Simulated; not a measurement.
**C2H4O2 (singlet): SPW92, PBE, r2SCAN, PBE0, B3LYP, wB97X-V over a series of basis sets**

Aim: see how these functionals change with the basis for C2H4O2 (singlet), beside the wave-function levels in the same sets.

Program: an electronic-structure code, Gaussian basis. Level of theory: all electrons in the functionals. These are calculated values, not measurements.

The runs, in order: SPW92, PBE, r2SCAN, PBE0, B3LYP, wB97X-V, at STO-3G; 6-31G; 6-31G*; cc-pVDZ; cc-pVTZ; cc-pVQZ (not every functional at every point).

18 further runs of the same task are left out: 18 set aside as unsound or not needed.

## Step 1: What is computed

The geometry is an MP2(full)/6-31G* stationary point (not a proven minimum).

8 atoms, charge 0, spin multiplicity 1.

Atoms are counted from 1 here; the program's logs count them from 0.

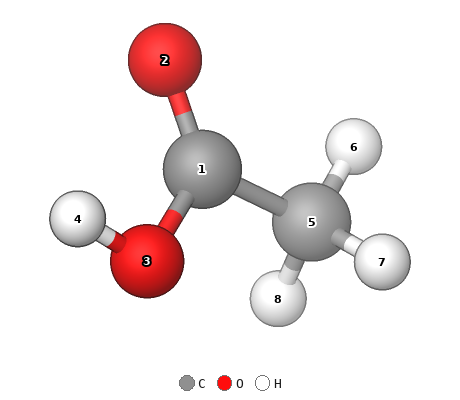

The geometry (carbon grey, oxygen red, hydrogen white); atoms are numbered from 1 in the order of the file.

No dispersion term is added; wB97X-V holds VV10 nonlocal correlation. B3LYP takes the VWN-RPA correlation.

## Step 2: SPW92, cc-pVTZ

Contents of in.yaml:

```yaml
crystal:
  periodic: [false, false, false]
  atoms:
    - {symbol: C, position_ang: [0.034785, 0.102973, 0.000000]}
    - {symbol: O, position_ang: [0.201169, 1.308497, 0.000000]}
    - {symbol: O, position_ang: [-1.201664, -0.466623, 0.000000]}
    - {symbol: H, position_ang: [-1.832861, 0.281995, 0.000000]}
    - {symbol: C, position_ang: [1.108561, -0.944335, 0.000000]}
    - {symbol: H, position_ang: [2.082974, -0.459722, 0.000000]}
    - {symbol: H, position_ang: [1.003446, -1.579940, 0.881747]}
    - {symbol: H, position_ang: [1.003446, -1.579940, -0.881747]}
basis:
  gaussian: {orbitals: cc-pVTZ}
hamiltonian: {xc: {name: SPW92}}
```

Started as:

```
$ dft run in.yaml --threads 2 --pin off --events-out ev --progress --plain --max-ram 24576MiB --backend cuda --devices 0, --max-vram 18GiB
```

Standard output:

```text
Functional definition: SPW92
  name "SPW92"
  cite "Dirac, Proc. Camb. Phil. Soc. 26, 376 (1930) doi:10.1017/S0305004100016108"
  cite "Slater, Phys. Rev. 81, 385 (1951) doi:10.1103/PhysRev.81.385"
  cite "Perdew & Wang, Phys. Rev. B 45, 13244 (1992) doi:10.1103/PhysRevB.45.13244"
  exchange = slater_x
  correlation = pw_c
902 factors; their error is unknown
mean field evaluation 1: about -6177.0260 eV, gradient 7.5e1 eV
mean field evaluation 2: about -6159.0801 eV, gradient 1.2e2 eV
mean field evaluation 4: about -6187.1250 eV, gradient 1.1e1 eV
mean field evaluation 8: about -6187.3302 eV, gradient 1.7e-1 eV
mean field evaluation 16: about -6187.3085 eV, gradient 1.1e-4 eV
mean field -6187.30848986 eV, -227.3793930941 hartree, gradient 4.6e-5 eV, S^2 0.000000; 0 other end points of the search recorded, 0 dependent functions left out
reference -6187.30851694 eV, -227.3793940892 hartree; 16, 16 occupied and 160, 160 virtual orbitals, 902 factors
Total energy: -6187.30851694 eV, -227.3793940892 hartree
```

Wall time 2.1 s (1 × H100 (card shared with other runs) with 2 threads of AMD EPYC 7R13, shared host); peak host memory 0.77 GiB.

## Step 3: SPW92, cc-pVQZ

Edit in.yaml of step 2 so:

```diff
@@ -12,3 +12,3 @@
 basis:
-  gaussian: {orbitals: cc-pVTZ}
+  gaussian: {orbitals: cc-pVQZ}
 hamiltonian: {xc: {name: SPW92}}
```

Same command.

Standard output:

```text
Functional definition: SPW92
  name "SPW92"
  cite "Dirac, Proc. Camb. Phil. Soc. 26, 376 (1930) doi:10.1017/S0305004100016108"
  cite "Slater, Phys. Rev. 81, 385 (1951) doi:10.1103/PhysRev.81.385"
  cite "Perdew & Wang, Phys. Rev. B 45, 13244 (1992) doi:10.1103/PhysRevB.45.13244"
  exchange = slater_x
  correlation = pw_c
980 factors; their error is unknown
mean field evaluation 1: about -6176.8312 eV, gradient 7.8e1 eV
mean field evaluation 2: about -6156.8105 eV, gradient 1.2e2 eV
mean field evaluation 4: about -6187.5590 eV, gradient 1.3e1 eV
mean field evaluation 8: about -6187.8444 eV, gradient 1.1e-1 eV
mean field evaluation 16: about -6187.8270 eV, gradient 2.4e-4 eV
mean field -6187.82695960 eV, -227.3984465055 hartree, gradient 5.0e-5 eV, S^2 0.000000; 0 other end points of the search recorded, 0 dependent functions left out
reference -6187.82699281 eV, -227.3984477260 hartree; 16, 16 occupied and 324, 324 virtual orbitals, 980 factors
Total energy: -6187.82699281 eV, -227.3984477260 hartree
```

It took 6.5 s on 1 × H100 (card shared with other runs) with 2 threads of AMD EPYC 7R13, shared host; peak host memory 0.84 GiB.

## Step 4: PBE, STO-3G

Edit in.yaml of step 3 so:

```diff
@@ -12,3 +12,5 @@
 basis:
-  gaussian: {orbitals: cc-pVQZ}
-hamiltonian: {xc: {name: SPW92}}
+  gaussian: {orbitals: STO-3G}
+magnetization: {spin_polarized: true, initial_magnetization: 0}
+hamiltonian: {xc: {name: PBE}}
+output: {orbitals: {seedname: orbitals}}
```

Started as:

```
$ dft run in.yaml --threads 1 --pin off --events-out ev --progress --plain --max-ram 4096MiB --backend cpu
```

Standard output:

```text
Functional definition: PBE
  name "PBE"
  cite "Perdew, Burke & Ernzerhof, Phys. Rev. Lett. 77, 3865 (1996) doi:10.1103/PhysRevLett.77.3865"
  parent pbe
  parameter kappa = 0.804
  parameter beta = 0.06672455060314922
  exchange = pbe_x(kappa = kappa, mu = beta*pi^2/3)
  correlation = pbe_c(beta = beta)
341 factors; integrals over basis functions are off by at most 3.3e-5 eV
mean field evaluation 1: about -6141.0086 eV, gradient 2.0e1 eV
mean field evaluation 2: about -6124.6060 eV, gradient 6.2e1 eV
mean field evaluation 4: about -6143.2606 eV, gradient 2.7e0 eV
mean field evaluation 8: about -6143.2139 eV, gradient 3.0e-2 eV
mean field -6143.21394481 eV, -225.7589484516 hartree, gradient 2.6e-5 eV, S^2 0.000000; 0 other end points of the search recorded, 0 dependent functions left out
reference -6143.21396347 eV, -225.7589491375 hartree; 16, 16 occupied and 8, 8 virtual orbitals, 341 factors
Total energy: -6143.21396347 eV, -225.7589491375 hartree
```

It took 0.79 s on 1 thread of AMD EPYC 7R13, shared host.

From the report: ⟨S²⟩ of the determinant 0.000 (pure singlet: 0.00).

## Step 5: PBE, 6-31G

Edit in.yaml of step 4 so:

```diff
@@ -12,4 +12,3 @@
 basis:
-  gaussian: {orbitals: STO-3G}
-magnetization: {spin_polarized: true, initial_magnetization: 0}
+  gaussian: {orbitals: 6-31G}
 hamiltonian: {xc: {name: PBE}}
```

Same command.

Standard output:

```text
Functional definition: PBE
  name "PBE"
  cite "Perdew, Burke & Ernzerhof, Phys. Rev. Lett. 77, 3865 (1996) doi:10.1103/PhysRevLett.77.3865"
  parent pbe
  parameter kappa = 0.804
  parameter beta = 0.06672455060314922
  exchange = pbe_x(kappa = kappa, mu = beta*pi^2/3)
  correlation = pbe_c(beta = beta)
532 factors; integrals over basis functions are off by at most 2.1e-4 eV
mean field evaluation 1: about -6216.5239 eV, gradient 6.4e1 eV
mean field evaluation 2: about -6197.0942 eV, gradient 1.2e2 eV
mean field evaluation 4: about -6224.5191 eV, gradient 7.8e0 eV
mean field evaluation 8: about -6224.6122 eV, gradient 2.6e-1 eV
mean field evaluation 16: about -6224.6124 eV, gradient 1.8e-5 eV
mean field -6224.61240951 eV, -228.7502868556 hartree, gradient 1.8e-5 eV, S^2 0.000000; 0 other end points of the search recorded, 0 dependent functions left out
reference -6224.61242687 eV, -228.7502874936 hartree; 16, 16 occupied and 28, 28 virtual orbitals, 532 factors
Total energy: -6224.61242687 eV, -228.7502874936 hartree
```

Run time: 0.76 s. Hardware: 1 thread of AMD EPYC 7R13, shared host.

## Step 6: PBE, 6-31G*

Edit in.yaml of step 5 so:

```diff
@@ -12,3 +12,3 @@
 basis:
-  gaussian: {orbitals: 6-31G}
+  gaussian: {orbitals: "6-31G*"}
 hamiltonian: {xc: {name: PBE}}
```

The command is unchanged.

Standard output:

```text
Functional definition: PBE
  name "PBE"
  cite "Perdew, Burke & Ernzerhof, Phys. Rev. Lett. 77, 3865 (1996) doi:10.1103/PhysRevLett.77.3865"
  parent pbe
  parameter kappa = 0.804
  parameter beta = 0.06672455060314922
  exchange = pbe_x(kappa = kappa, mu = beta*pi^2/3)
  correlation = pbe_c(beta = beta)
780 factors; their error is unknown
mean field evaluation 1: about -6218.8275 eV, gradient 6.4e1 eV
mean field evaluation 2: about -6203.0314 eV, gradient 1.1e2 eV
mean field evaluation 4: about -6226.5452 eV, gradient 6.8e0 eV
mean field evaluation 8: about -6226.6233 eV, gradient 2.1e-1 eV
mean field evaluation 16: about -6226.5716 eV, gradient 2.7e-5 eV
mean field -6226.57156437 eV, -228.8222844688 hartree, gradient 2.7e-5 eV, S^2 0.000000; 0 other end points of the search recorded, 0 dependent functions left out
reference -6226.57158152 eV, -228.8222850990 hartree; 16, 16 occupied and 52, 52 virtual orbitals, 780 factors
Total energy: -6226.57158152 eV, -228.8222850990 hartree
```

It took 0.94 s on 1 thread of AMD EPYC 7R13, shared host.

## Step 7: PBE, cc-pVDZ

Edit in.yaml of step 6 so:

```diff
@@ -12,3 +12,3 @@
 basis:
-  gaussian: {orbitals: "6-31G*"}
+  gaussian: {orbitals: cc-pVDZ}
 hamiltonian: {xc: {name: PBE}}
```

The command is unchanged.

Standard output:

```text
Functional definition: PBE
  name "PBE"
  cite "Perdew, Burke & Ernzerhof, Phys. Rev. Lett. 77, 3865 (1996) doi:10.1103/PhysRevLett.77.3865"
  parent pbe
  parameter kappa = 0.804
  parameter beta = 0.06672455060314922
  exchange = pbe_x(kappa = kappa, mu = beta*pi^2/3)
  correlation = pbe_c(beta = beta)
862 factors; their error is unknown
mean field evaluation 1: about -6219.0665 eV, gradient 6.4e1 eV
mean field evaluation 2: about -6204.9907 eV, gradient 1.0e2 eV
mean field evaluation 4: about -6227.0645 eV, gradient 6.4e0 eV
mean field evaluation 8: about -6227.1361 eV, gradient 1.5e-1 eV
mean field evaluation 16: about -6227.0926 eV, gradient 8.0e-5 eV
mean field -6227.09255735 eV, -228.8414306078 hartree, gradient 8.0e-5 eV, S^2 0.000000; 0 other end points of the search recorded, 0 dependent functions left out
reference -6227.09258340 eV, -228.8414315648 hartree; 16, 16 occupied and 60, 60 virtual orbitals, 862 factors
Total energy: -6227.09258340 eV, -228.8414315648 hartree
```

Wall time 0.97 s (1 thread of AMD EPYC 7R13, shared host).

## Step 8: PBE, cc-pVTZ

Edit in.yaml of step 7 so:

```diff
@@ -12,3 +12,3 @@
 basis:
-  gaussian: {orbitals: cc-pVDZ}
+  gaussian: {orbitals: cc-pVTZ}
 hamiltonian: {xc: {name: PBE}}
```

Started as:

```
$ dft run in.yaml --threads 2 --pin off --events-out ev --progress --plain --max-ram 24576MiB --backend cuda --devices 0, --max-vram 18GiB
```

Standard output:

```text
Functional definition: PBE
  name "PBE"
  cite "Perdew, Burke & Ernzerhof, Phys. Rev. Lett. 77, 3865 (1996) doi:10.1103/PhysRevLett.77.3865"
  parent pbe
  parameter kappa = 0.804
  parameter beta = 0.06672455060314922
  exchange = pbe_x(kappa = kappa, mu = beta*pi^2/3)
  correlation = pbe_c(beta = beta)
902 factors; their error is unknown
mean field evaluation 1: about -6219.4052 eV, gradient 7.4e1 eV
mean field evaluation 2: about -6201.7428 eV, gradient 1.2e2 eV
mean field evaluation 4: about -6229.0526 eV, gradient 1.0e1 eV
mean field evaluation 8: about -6229.2171 eV, gradient 1.9e-1 eV
mean field evaluation 16: about -6229.1947 eV, gradient 1.2e-4 eV
mean field -6229.19471304 eV, -228.9186834043 hartree, gradient 4.2e-5 eV, S^2 0.000000; 0 other end points of the search recorded, 0 dependent functions left out
reference -6229.19474205 eV, -228.9186844704 hartree; 16, 16 occupied and 160, 160 virtual orbitals, 902 factors
Total energy: -6229.19474205 eV, -228.9186844704 hartree
```

It took 3.4 s on 1 × H100 (card shared with other runs) with 2 threads of AMD EPYC 7R13, shared host; peak host memory 0.76 GiB.

## Step 9: PBE, cc-pVQZ

Edit in.yaml of step 8 so:

```diff
@@ -12,3 +12,3 @@
 basis:
-  gaussian: {orbitals: cc-pVTZ}
+  gaussian: {orbitals: cc-pVQZ}
 hamiltonian: {xc: {name: PBE}}
```

The command is unchanged.

Standard output:

```text
Functional definition: PBE
  name "PBE"
  cite "Perdew, Burke & Ernzerhof, Phys. Rev. Lett. 77, 3865 (1996) doi:10.1103/PhysRevLett.77.3865"
  parent pbe
  parameter kappa = 0.804
  parameter beta = 0.06672455060314922
  exchange = pbe_x(kappa = kappa, mu = beta*pi^2/3)
  correlation = pbe_c(beta = beta)
980 factors; their error is unknown
mean field evaluation 1: about -6219.2606 eV, gradient 7.6e1 eV
mean field evaluation 2: about -6199.1303 eV, gradient 1.2e2 eV
mean field evaluation 4: about -6229.5449 eV, gradient 1.2e1 eV
mean field evaluation 8: about -6229.7767 eV, gradient 1.0e-1 eV
mean field evaluation 16: about -6229.7585 eV, gradient 2.6e-4 eV
mean field -6229.75851608 eV, -228.9394027839 hartree, gradient 5.5e-5 eV, S^2 0.000000; 0 other end points of the search recorded, 0 dependent functions left out
reference -6229.75855176 eV, -228.9394040954 hartree; 16, 16 occupied and 324, 324 virtual orbitals, 980 factors
Total energy: -6229.75855176 eV, -228.9394040954 hartree
```

Wall time 3.1 s (1 × H100 (card shared with other runs) with 2 threads of AMD EPYC 7R13, shared host); peak host memory 0.84 GiB.

## Step 10: r2SCAN, STO-3G

Edit in.yaml of step 9 so:

```diff
@@ -12,4 +12,4 @@
 basis:
-  gaussian: {orbitals: cc-pVQZ}
-hamiltonian: {xc: {name: PBE}}
-output: {orbitals: {seedname: orbitals}}
+  gaussian: {orbitals: STO-3G}
+magnetization: {spin_polarized: true, initial_magnetization: 0}
+hamiltonian: {xc: {name: r2SCAN}}
```

Started as:

```
$ dft run in.yaml --threads 1 --pin off --events-out ev --progress --plain --max-ram 4096MiB --backend cpu
```

Standard output:

```text
Functional definition: r2SCAN
  name "r2SCAN"
  cite "Furness, Kaplan, Ning, Perdew & Sun, J. Phys. Chem. Lett. 11, 8208 (2020) doi:10.1021/acs.jpclett.0c02405"
  cite "Furness, Kaplan, Ning, Perdew & Sun, J. Phys. Chem. Lett. 11, 9248 (2020) doi:10.1021/acs.jpclett.0c03077"
  parent r2scan
  parameter k0 = 0.174
  parameter k1 = 0.065
  parameter a1 = 4.9479
  exchange = r2scan_x(k0 = k0, k1 = k1, a1 = a1)
  correlation = r2scan_c
341 factors; integrals over basis functions are off by at most 3.3e-5 eV
mean field evaluation 1: about -6145.5628 eV, gradient 2.0e1 eV
mean field evaluation 2: about -6132.5530 eV, gradient 5.6e1 eV
mean field evaluation 4: about -6147.9193 eV, gradient 2.2e0 eV
mean field evaluation 8: about -6147.8582 eV, gradient 5.4e-2 eV
mean field -6147.85820486 eV, -225.9296218605 hartree, gradient 1.4e-5 eV, S^2 0.000000; 0 other end points of the search recorded, 0 dependent functions left out
reference -6147.85821000 eV, -225.9296220497 hartree; 16, 16 occupied and 8, 8 virtual orbitals, 341 factors
Total energy: -6147.85821000 eV, -225.9296220497 hartree
```

Run time: 1.5 s. Hardware: 1 thread of AMD EPYC 7R13, shared host.

From the report: ⟨S²⟩ of the determinant 0.000 (pure singlet: 0.00).

## Step 11: r2SCAN, 6-31G

Edit in.yaml of step 10 so:

```diff
@@ -12,4 +12,3 @@
 basis:
-  gaussian: {orbitals: STO-3G}
-magnetization: {spin_polarized: true, initial_magnetization: 0}
+  gaussian: {orbitals: 6-31G}
 hamiltonian: {xc: {name: r2SCAN}}
```

Same command.

Standard output:

```text
Functional definition: r2SCAN
  name "r2SCAN"
  cite "Furness, Kaplan, Ning, Perdew & Sun, J. Phys. Chem. Lett. 11, 8208 (2020) doi:10.1021/acs.jpclett.0c02405"
  cite "Furness, Kaplan, Ning, Perdew & Sun, J. Phys. Chem. Lett. 11, 9248 (2020) doi:10.1021/acs.jpclett.0c03077"
  parent r2scan
  parameter k0 = 0.174
  parameter k1 = 0.065
  parameter a1 = 4.9479
  exchange = r2scan_x(k0 = k0, k1 = k1, a1 = a1)
  correlation = r2scan_c
532 factors; integrals over basis functions are off by at most 2.1e-4 eV
mean field evaluation 1: about -6221.3513 eV, gradient 6.0e1 eV
mean field evaluation 2: about -6208.7880 eV, gradient 9.9e1 eV
mean field evaluation 4: about -6228.1469 eV, gradient 6.0e0 eV
mean field evaluation 8: about -6228.2000 eV, gradient 5.3e-1 eV
mean field evaluation 16: about -6228.2007 eV, gradient 6.8e-5 eV
mean field -6228.20067537 eV, -228.8821531936 hartree, gradient 6.8e-5 eV, S^2 0.000000; 0 other end points of the search recorded, 0 dependent functions left out
reference -6228.20068032 eV, -228.8821533757 hartree; 16, 16 occupied and 28, 28 virtual orbitals, 532 factors
Total energy: -6228.20068032 eV, -228.8821533757 hartree
```

It took 1.3 s on 1 thread of AMD EPYC 7R13, shared host.

## Step 12: r2SCAN, 6-31G*

Edit in.yaml of step 11 so:

```diff
@@ -12,3 +12,3 @@
 basis:
-  gaussian: {orbitals: 6-31G}
+  gaussian: {orbitals: "6-31G*"}
 hamiltonian: {xc: {name: r2SCAN}}
```

Same command.

Standard output:

```text
Functional definition: r2SCAN
  name "r2SCAN"
  cite "Furness, Kaplan, Ning, Perdew & Sun, J. Phys. Chem. Lett. 11, 8208 (2020) doi:10.1021/acs.jpclett.0c02405"
  cite "Furness, Kaplan, Ning, Perdew & Sun, J. Phys. Chem. Lett. 11, 9248 (2020) doi:10.1021/acs.jpclett.0c03077"
  parent r2scan
  parameter k0 = 0.174
  parameter k1 = 0.065
  parameter a1 = 4.9479
  exchange = r2scan_x(k0 = k0, k1 = k1, a1 = a1)
  correlation = r2scan_c
780 factors; their error is unknown
mean field evaluation 1: about -6223.8008 eV, gradient 5.9e1 eV
mean field evaluation 2: about -6214.2905 eV, gradient 9.2e1 eV
mean field evaluation 4: about -6230.2710 eV, gradient 5.0e0 eV
mean field evaluation 8: about -6230.3181 eV, gradient 1.8e-1 eV
mean field evaluation 16: about -6230.2653 eV, gradient 2.1e-5 eV
mean field -6230.26529256 eV, -228.9580264761 hartree, gradient 2.1e-5 eV, S^2 0.000000; 0 other end points of the search recorded, 0 dependent functions left out
reference -6230.26529753 eV, -228.9580266589 hartree; 16, 16 occupied and 52, 52 virtual orbitals, 780 factors
Total energy: -6230.26529753 eV, -228.9580266589 hartree
```

It took 1.9 s on 1 thread of AMD EPYC 7R13, shared host.

## Step 13: r2SCAN, cc-pVDZ

Edit in.yaml of step 12 so:

```diff
@@ -12,3 +12,3 @@
 basis:
-  gaussian: {orbitals: "6-31G*"}
+  gaussian: {orbitals: cc-pVDZ}
 hamiltonian: {xc: {name: r2SCAN}}
```

Same command.

Standard output:

```text
Functional definition: r2SCAN
  name "r2SCAN"
  cite "Furness, Kaplan, Ning, Perdew & Sun, J. Phys. Chem. Lett. 11, 8208 (2020) doi:10.1021/acs.jpclett.0c02405"
  cite "Furness, Kaplan, Ning, Perdew & Sun, J. Phys. Chem. Lett. 11, 9248 (2020) doi:10.1021/acs.jpclett.0c03077"
  parent r2scan
  parameter k0 = 0.174
  parameter k1 = 0.065
  parameter a1 = 4.9479
  exchange = r2scan_x(k0 = k0, k1 = k1, a1 = a1)
  correlation = r2scan_c
862 factors; their error is unknown
mean field evaluation 1: about -6224.2672 eV, gradient 5.9e1 eV
mean field evaluation 2: about -6216.4941 eV, gradient 8.6e1 eV
mean field evaluation 4: about -6230.9684 eV, gradient 4.5e0 eV
mean field evaluation 8: about -6231.0086 eV, gradient 1.4e-1 eV
mean field evaluation 16: about -6230.9646 eV, gradient 6.0e-5 eV
mean field -6230.96457361 eV, -228.9837245807 hartree, gradient 6.0e-5 eV, S^2 0.000000; 0 other end points of the search recorded, 0 dependent functions left out
reference -6230.96458071 eV, -228.9837248418 hartree; 16, 16 occupied and 60, 60 virtual orbitals, 862 factors
Total energy: -6230.96458071 eV, -228.9837248418 hartree
```

It took 2 s on 1 thread of AMD EPYC 7R13, shared host.

## Step 14: r2SCAN, cc-pVTZ

Edit in.yaml of step 13 so:

```diff
@@ -12,3 +12,4 @@
 basis:
-  gaussian: {orbitals: cc-pVDZ}
+  gaussian: {orbitals: cc-pVTZ}
 hamiltonian: {xc: {name: r2SCAN}}
+output: {forces: true}
```

Started as:

```
$ dft run in.yaml --threads 2 --pin off --events-out ev --progress --plain --max-ram 24576MiB --backend cuda --devices 0, --max-vram 18GiB
```

Standard output, shortened:

```text
Functional definition: r2SCAN
  name "r2SCAN"
  cite "Furness, Kaplan, Ning, Perdew & Sun, J. Phys. Chem. Lett. 11, 8208 (2020) doi:10.1021/acs.jpclett.0c02405"
  cite "Furness, Kaplan, Ning, Perdew & Sun, J. Phys. Chem. Lett. 11, 9248 (2020) doi:10.1021/acs.jpclett.0c03077"
  parent r2scan
[...]
902 factors; their error is unknown
[...]
mean field -6233.00464751 eV, -229.0586959137 hartree, gradient 1.9e-5 eV, S^2 0.000000; 0 other end points of the search recorded, 0 dependent functions left out
[...]
reference -6233.00465601 eV, -229.0586962263 hartree; 16, 16 occupied and 160, 160 virtual orbitals, 902 factors
Total energy: -6233.00465601 eV, -229.0586962263 hartree
Atom 0 at     0.034785     0.102973     0.000000 Å, force     0.015972     0.701615     0.000000 eV/Å
Atom 1 at     0.201169     1.308497     0.000000 Å, force    -0.166295    -0.987743    -0.000000 eV/Å
Atom 2 at    -1.201664    -0.466623     0.000000 Å, force    -0.105143     0.523256     0.000000 eV/Å
Atom 3 at    -1.832861     0.281995     0.000000 Å, force     0.279095    -0.350415    -0.000000 eV/Å
Atom 4 at     1.108561    -0.944335     0.000000 Å, force     0.052383     0.160806     0.000000 eV/Å
Atom 5 at     2.082974    -0.459722     0.000000 Å, force    -0.065777    -0.056518    -0.000000 eV/Å
Atom 6 at     1.003446    -1.579940     0.881747 Å, force    -0.005117     0.004500    -0.052082 eV/Å
Atom 7 at     1.003446    -1.579940    -0.881747 Å, force    -0.005117     0.004500     0.052082 eV/Å
Dipole moment:    -0.069520    -0.358475    -0.000000 e Å
```

Wall time 2.9 s (1 × H100 (card shared with other runs) with 2 threads of AMD EPYC 7R13, shared host); peak host memory 0.78 GiB.

## Step 15: r2SCAN, cc-pVQZ

Edit in.yaml of step 14 so:

```diff
@@ -12,4 +12,3 @@
 basis:
-  gaussian: {orbitals: cc-pVTZ}
+  gaussian: {orbitals: cc-pVQZ}
 hamiltonian: {xc: {name: r2SCAN}}
-output: {forces: true}
```

The command is unchanged.

Standard output:

```text
Functional definition: r2SCAN
  name "r2SCAN"
  cite "Furness, Kaplan, Ning, Perdew & Sun, J. Phys. Chem. Lett. 11, 8208 (2020) doi:10.1021/acs.jpclett.0c02405"
  cite "Furness, Kaplan, Ning, Perdew & Sun, J. Phys. Chem. Lett. 11, 9248 (2020) doi:10.1021/acs.jpclett.0c03077"
  parent r2scan
  parameter k0 = 0.174
  parameter k1 = 0.065
  parameter a1 = 4.9479
  exchange = r2scan_x(k0 = k0, k1 = k1, a1 = a1)
  correlation = r2scan_c
980 factors; their error is unknown
mean field evaluation 1: about -6224.7679 eV, gradient 7.0e1 eV
mean field evaluation 2: about -6215.4094 eV, gradient 9.8e1 eV
mean field evaluation 4: about -6233.4301 eV, gradient 6.7e0 eV
mean field evaluation 8: about -6233.5102 eV, gradient 2.7e-1 eV
mean field evaluation 16: about -6233.4904 eV, gradient 1.1e-4 eV
mean field -6233.49037842 eV, -229.0765461956 hartree, gradient 1.4e-5 eV, S^2 0.000000; 0 other end points of the search recorded, 0 dependent functions left out
reference -6233.49038838 eV, -229.0765465614 hartree; 16, 16 occupied and 324, 324 virtual orbitals, 980 factors
Total energy: -6233.49038838 eV, -229.0765465614 hartree
```

It took 4.1 s on 1 × H100 (card shared with other runs) with 2 threads of AMD EPYC 7R13, shared host; peak host memory 0.85 GiB.

(Part 1 of 2 ends here.)
